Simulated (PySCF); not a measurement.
# 1-Butyne, 3,3-dimethyl- (C6H10): electronic excitations at several levels of theory, part 2 of 2

PySCF 2.14.0. Atoms count from 0. The steps go on from the part before.

## 6. TDDFT and polarisability: PBE0/def2-SVP

Job settings and geometry (Å):

```
{"job": {"kind": "uv", "xc": "PBE0", "basis": "def2-SVP"}, "charge": 0, "multiplicity": 1}
C      0.494735     2.374913     1.033150
C      0.263705     1.283402     0.560363
C     -0.011042    -0.041938    -0.012239
C     -1.334155    -0.572821     0.558145
C     -0.114980     0.083515    -1.539418
C      1.135587    -0.994903     0.355323
H      0.691835     3.346030     1.447122
H     -1.284106    -0.662289     1.653324
H     -1.553529    -1.567549     0.139176
H     -2.168388     0.099293     0.308388
H     -0.321597    -0.902378    -1.985134
H      0.822871     0.467110    -1.967347
H     -0.926479     0.769469    -1.823660
H      1.230573    -1.094322     1.446687
H      2.094670    -0.627823    -0.038767
H      0.945960    -1.993627    -0.068686
```

With the program's defaults for keys left out, this is: TDDFT PBE0/def2-SVP, vertical, gas phase, core orbitals frozen in the response.

The log of the run:

```text
coarse grid: 12720 points
cycle   1  E = -234.0481689269  dE =  4.028e-01  |g| = 4.019e-01  |ddm| = 3.936e+00
cycle   2  E = -234.0542129532  dE = -6.044e-03  |g| = 3.809e-01  |ddm| = 8.994e-01
cycle   3  E = -234.0931417029  dE = -3.893e-02  |g| = 4.461e-02  |ddm| = 4.383e-01
cycle   4  E = -234.0931638193  dE = -2.212e-05  |g| = 4.365e-02  |ddm| = 7.680e-02
cycle   5  E = -234.0936329646  dE = -4.691e-04  |g| = 9.108e-03  |ddm| = 4.172e-02
cycle   6  E = -234.0936536561  dE = -2.069e-05  |g| = 1.347e-03  |ddm| = 9.739e-03
cycle   7  E = -234.0936541388  dE = -4.827e-07  |g| = 2.627e-04  |ddm| = 1.952e-03
final grid: 120968 points
cycle   8  E = -234.1313017510  dE = -3.291e-05  |g| = 7.639e-03  |ddm| = 3.599e-02
cycle   9  E = -234.1312933240  dE =  8.427e-06  |g| = 9.533e-03  |ddm| = 1.829e-02
cycle  10  E = -234.1313161872  dE = -2.286e-05  |g| = 2.619e-03  |ddm| = 1.118e-02
cycle  11  E = -234.1313179089  dE = -1.722e-06  |g| = 2.758e-04  |ddm| = 2.265e-03
cycle  12  E = -234.1313179267  dE = -1.782e-08  |g| = 8.123e-05  |ddm| = 4.199e-04
cycle  13  E = -234.1313179284  dE = -1.716e-09  |g| = 1.296e-05  |ddm| = 1.082e-04
cycle  14  E = -234.1313179285  dE = -3.769e-11  |g| = 3.987e-06  |ddm| = 1.972e-05
converged SCF energy = -234.1313179285

Static polarisability (au): isotropic 62.726, principal 54.407 54.411 79.360

Singlet excitations
state   eV       nm        f      main configurations
  1   6.7582    183.5   0.00000   H->L 0.32, H-1->L+1 0.32, H->L+1 0.17
  2   7.0576    175.7   0.00266   H->L+1 0.42, H-1->L 0.42
  3   7.0579    175.7   0.00227   H-1->L+1 0.42, H->L 0.42
  4   8.1655    151.8   0.02574   H->L+2 0.99
  5   8.1670    151.8   0.02562   H-1->L+2 0.99
  6   9.1408    135.6   0.00031   H->L+3 0.60, H->L+4 0.39
  7   9.1422    135.6   0.00018   H-1->L+3 0.60, H-1->L+4 0.39
  8   9.5186    130.3   0.00371   H->L+4 0.60, H->L+3 0.38
  9   9.5202    130.2   0.00359   H-1->L+4 0.60, H-1->L+3 0.38
 10   9.6089    129.0   0.60106   H-2->L+1 0.17, H-3->L 0.17, H->L+1 0.17

Triplet excitations (Tamm-Dancoff, eV): 5.3488 5.9324 5.9326 6.7794
```

Run time: 9.3 s. Hardware: 1 thread of AMD EPYC 9R45, shared host; peak memory 0.64 GiB.

Key values: HOMO -7.55 eV, LUMO 1.56 eV; lowest singlet 6.76 eV.

## 7. TDDFT and polarisability: PBE0/def2-TZVP

Same as in step 6 but for these lines:

```diff
@@ -1,2 +1,2 @@
-{"job": {"kind": "uv", "xc": "PBE0", "basis": "def2-SVP"}, "charge": 0, "multiplicity": 1}
+{"job": {"kind": "uv", "xc": "PBE0", "basis": "def2-TZVP"}, "charge": 0, "multiplicity": 1}
 C      0.494735     2.374913     1.033150
```

Method: TDDFT PBE0/def2-TZVP, vertical, gas phase, core orbitals frozen in the response.

The log of the run:

```text
coarse grid: 12720 points
cycle   1  E = -234.3388087539  dE =  4.363e-01  |g| = 4.609e-01  |ddm| = 4.725e+00
cycle   2  E = -234.3395743728  dE = -7.656e-04  |g| = 4.587e-01  |ddm| = 1.003e+00
cycle   3  E = -234.3934882827  dE = -5.391e-02  |g| = 5.848e-02  |ddm| = 5.119e-01
cycle   4  E = -234.3934034203  dE =  8.486e-05  |g| = 6.170e-02  |ddm| = 7.390e-02
cycle   5  E = -234.3943288336  dE = -9.254e-04  |g| = 7.061e-03  |ddm| = 3.489e-02
cycle   6  E = -234.3943397766  dE = -1.094e-05  |g| = 2.082e-03  |ddm| = 8.728e-03
cycle   7  E = -234.3943408402  dE = -1.064e-06  |g| = 2.337e-04  |ddm| = 2.403e-03
final grid: 120968 points
cycle   8  E = -234.3813690562  dE = -7.981e-05  |g| = 8.002e-03  |ddm| = 1.742e-01
cycle   9  E = -234.3813612763  dE =  7.780e-06  |g| = 9.613e-03  |ddm| = 1.682e-02
cycle  10  E = -234.3813836724  dE = -2.240e-05  |g| = 2.545e-03  |ddm| = 8.356e-03
cycle  11  E = -234.3813852147  dE = -1.542e-06  |g| = 4.801e-04  |ddm| = 1.678e-03
cycle  12  E = -234.3813852644  dE = -4.972e-08  |g| = 1.476e-04  |ddm| = 6.138e-04
cycle  13  E = -234.3813852698  dE = -5.397e-09  |g| = 2.419e-05  |ddm| = 2.055e-04
cycle  14  E = -234.3813852700  dE = -1.316e-10  |g| = 4.284e-06  |ddm| = 3.735e-05
converged SCF energy = -234.3813852700

Static polarisability (au): isotropic 70.784, principal 63.015 63.020 86.318

Singlet excitations
state   eV       nm        f      main configurations
  1   6.6307    187.0   0.00000   H->L+1 0.34, H-1->L+2 0.34, H->L+2 0.14
  2   6.8855    180.1   0.00257   H->L+2 0.44, H-1->L+1 0.44
  3   6.8859    180.1   0.00213   H-1->L+2 0.45, H->L+1 0.44
  4   7.5784    163.6   0.04285   H->L 0.98
  5   7.5799    163.6   0.04264   H-1->L 0.98
  6   8.5373    145.2   0.00310   H->L+3 0.85, H->L+4 0.13
  7   8.5387    145.2   0.00304   H-1->L+3 0.85, H-1->L+4 0.13
  8   9.0596    136.9   0.00502   H->L+4 0.84, H->L+3 0.12
  9   9.0611    136.8   0.00469   H-1->L+4 0.84, H-1->L+3 0.12
 10   9.1496    135.5   0.67294   H->L+2 0.21, H-1->L+1 0.21, H->L+6 0.09

Triplet excitations (Tamm-Dancoff, eV): 5.3094 5.8429 5.8432 6.6505
```

Wall time 22 s (1 thread of AMD EPYC 9R45, shared host); peak memory 0.98 GiB.

Key values: HOMO -7.61 eV, LUMO 1.04 eV; lowest singlet 6.63 eV.

## 8. TDDFT and polarisability: PBE0/aug-cc-pVDZ

Same as in step 7 but for these lines:

```diff
@@ -1,2 +1,2 @@
-{"job": {"kind": "uv", "xc": "PBE0", "basis": "def2-TZVP"}, "charge": 0, "multiplicity": 1}
+{"job": {"kind": "uv", "xc": "PBE0", "basis": "aug-cc-pVDZ"}, "charge": 0, "multiplicity": 1}
 C      0.494735     2.374913     1.033150
```

Level: TDDFT PBE0/aug-cc-pVDZ, vertical, gas phase, core orbitals frozen in the response.

The log of the run:

```text
coarse grid: 12720 points
cycle   1  E = -234.2617923423  dE =  4.719e-01  |g| = 4.199e-01  |ddm| = 2.086e+01
cycle   2  E = -234.2632098448  dE = -1.418e-03  |g| = 4.186e-01  |ddm| = 3.641e+00
cycle   3  E = -234.3110431197  dE = -4.783e-02  |g| = 5.834e-02  |ddm| = 1.698e+00
cycle   4  E = -234.3113636283  dE = -3.205e-04  |g| = 4.676e-02  |ddm| = 2.807e-01
cycle   5  E = -234.3119058276  dE = -5.422e-04  |g| = 6.888e-03  |ddm| = 1.662e-01
cycle   6  E = -234.3119173809  dE = -1.155e-05  |g| = 1.664e-03  |ddm| = 2.519e-02
cycle   7  E = -234.3119180939  dE = -7.130e-07  |g| = 1.842e-04  |ddm| = 8.833e-03
final grid: 120968 points
cycle   8  E = -234.3226159804  dE = -4.313e-05  |g| = 8.287e-03  |ddm| = 5.095e-01
cycle   9  E = -234.3226052269  dE =  1.075e-05  |g| = 1.047e-02  |ddm| = 7.396e-02
cycle  10  E = -234.3226329577  dE = -2.773e-05  |g| = 2.863e-03  |ddm| = 3.284e-02
cycle  11  E = -234.3226350029  dE = -2.045e-06  |g| = 3.089e-04  |ddm| = 9.390e-03
cycle  12  E = -234.3226350234  dE = -2.055e-08  |g| = 1.225e-04  |ddm| = 1.579e-03
cycle  13  E = -234.3226350274  dE = -3.968e-09  |g| = 1.762e-05  |ddm| = 6.738e-04
cycle  14  E = -234.3226350275  dE = -7.560e-11  |g| = 3.509e-06  |ddm| = 1.196e-04
converged SCF energy = -234.3226350275

Static polarisability (au): isotropic 74.410, principal 67.315 67.321 88.593

Singlet excitations
state   eV       nm        f      main configurations
  1   6.5509    189.3   0.00004   H->L+5 0.33, H-1->L+6 0.32
  2   6.6443    186.6   0.04901   H->L 0.92
  3   6.6456    186.6   0.04940   H-1->L 0.92
  4   6.7839    182.8   0.00194   H->L+6 0.20, H-1->L+5 0.20, H->L+5 0.17
  5   6.7840    182.8   0.00226   H-1->L+6 0.20, H->L+5 0.20, H-1->L+5 0.17
  6   7.1625    173.1   0.00303   H->L+1 0.87
  7   7.1638    173.1   0.00304   H-1->L+1 0.87
  8   7.3898    167.8   0.00000   H->L+2 0.49, H-1->L+3 0.42
  9   7.3899    167.8   0.00000   H->L+3 0.46, H-1->L+2 0.45
 10   7.4125    167.3   0.00000   H-1->L+3 0.50, H->L+2 0.42

Triplet excitations (Tamm-Dancoff, eV): 5.2943 5.8235 5.8238 6.5639
```

Wall time 18 s (1 thread of AMD EPYC 9R45, shared host); peak memory 0.89 GiB.

This run: HOMO -7.62 eV, LUMO -0.07 eV; lowest singlet 6.55 eV.

## 9. Comparing the runs: electronic excitations

Excitations and ground-state properties, with basis size and wall time:

```csv
run,lowest singlet (eV),brightest (eV),f,gap (eV),α (Å³),μ (D),functions,time
wB97X-D/def2-SVPD,6.66,9.41,0.112,11.80,10.69,0.71,200,30 s
LC-wPBE/def2-SVPD,6.64,9.90,1.171,12.83,10.35,0.69,200,40 s
PBE0/6-31G*,6.79,9.85,0.609,9.19,8.82,0.60,104,6.3 s
PBE0/def2-SVP,6.76,9.61,0.601,9.12,9.30,0.67,134,9.3 s
PBE0/def2-TZVP,6.63,9.15,0.673,8.65,10.49,0.73,246,22 s
PBE0/aug-cc-pVDZ,6.55,6.65,0.049,7.55,11.03,0.75,228,18 s
```

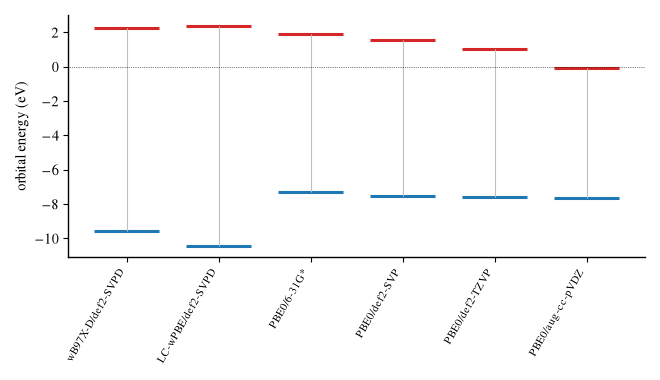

HOMO (blue) and LUMO (red) run by run.

Measured dipole: 0.66 D (gas; NIST CCCBDB Release 22 (SRD 101), experimental dipoles).

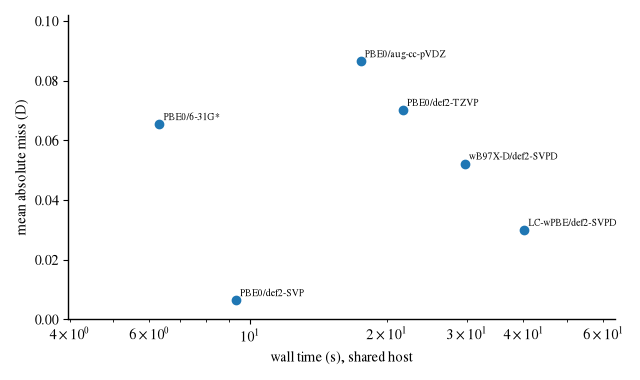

Cost against miss for the measured dipole.

## 10. Outcome

This closing draws on all 2 parts.

| quantity | value |
| --- | --- |
| point group | C3v |
| rotational constants (main isotopes) | 4.55, 2.69, 2.69 GHz |
| lowest singlet (wB97X-D/def2-SVPD) | 6.66 eV (186 nm), f = 0.000 |
| brightest single state of those computed | state 10, 9.41 eV, f = 0.112 |
| lowest triplet | 5.51 eV |
| vertical ionisation energy (ΔSCF) | 9.90 eV |
| range of the lowest singlet | 6.55 to 6.79 eV |

What this shows: Single values in the summary come from the first run of each kind that ended normally (wB97X-D/def2-SVPD), which need not be the best level. The start was shaken at random, so part of the energy gained undoes that. Over 6 steps the energy fell by 0.820 eV; of the close pairs, C2–C3 changed most, 1.401 to 1.536 Å. No frequency check was run at this level, so the end point may be a saddle. The first singlet state (HOMO→LUMO+1 0.37, HOMO−1→LUMO+2 0.36) lies at 6.66 eV and is dark; of the 10 states computed, the strongest absorption comes from states 4 to 5 together at 7.67 eV (the last state computed is bright too, and its partners may lie past the list). The lowest triplet lies 1.15 eV below the lowest singlet (triplets in Tamm-Dancoff, singlets in full TDDFT). At wB97X-D/def2-SVPD, the highest states lie near or above the ionisation energy, where they hang on the basis. ΔSCF puts the ionisation energy at 9.90 eV, 0.36 eV above −ε(HOMO). The dipole moment, 0.71 D, compares with 0.66 D measured (one conformer here). The lowest singlet runs from 6.55 eV (PBE0/aug-cc-pVDZ) to 6.79 eV (PBE0/6-31G*), while the orbital gap spans 7.55 to 12.83 eV. The lowest state need not be the same one in every run. The runs solved for a few states only, so the brightest column depends on that window. For the measured dipole, PBE0/def2-SVP misses least (0.01 D, 9.3 s) and PBE0/aug-cc-pVDZ most (0.09 D, 18 s); the quickest, PBE0/6-31G*, misses by 0.07 D in 6.3 s. One molecule ranks no method: errors cancel, and vibration and temperature are missing from all runs.
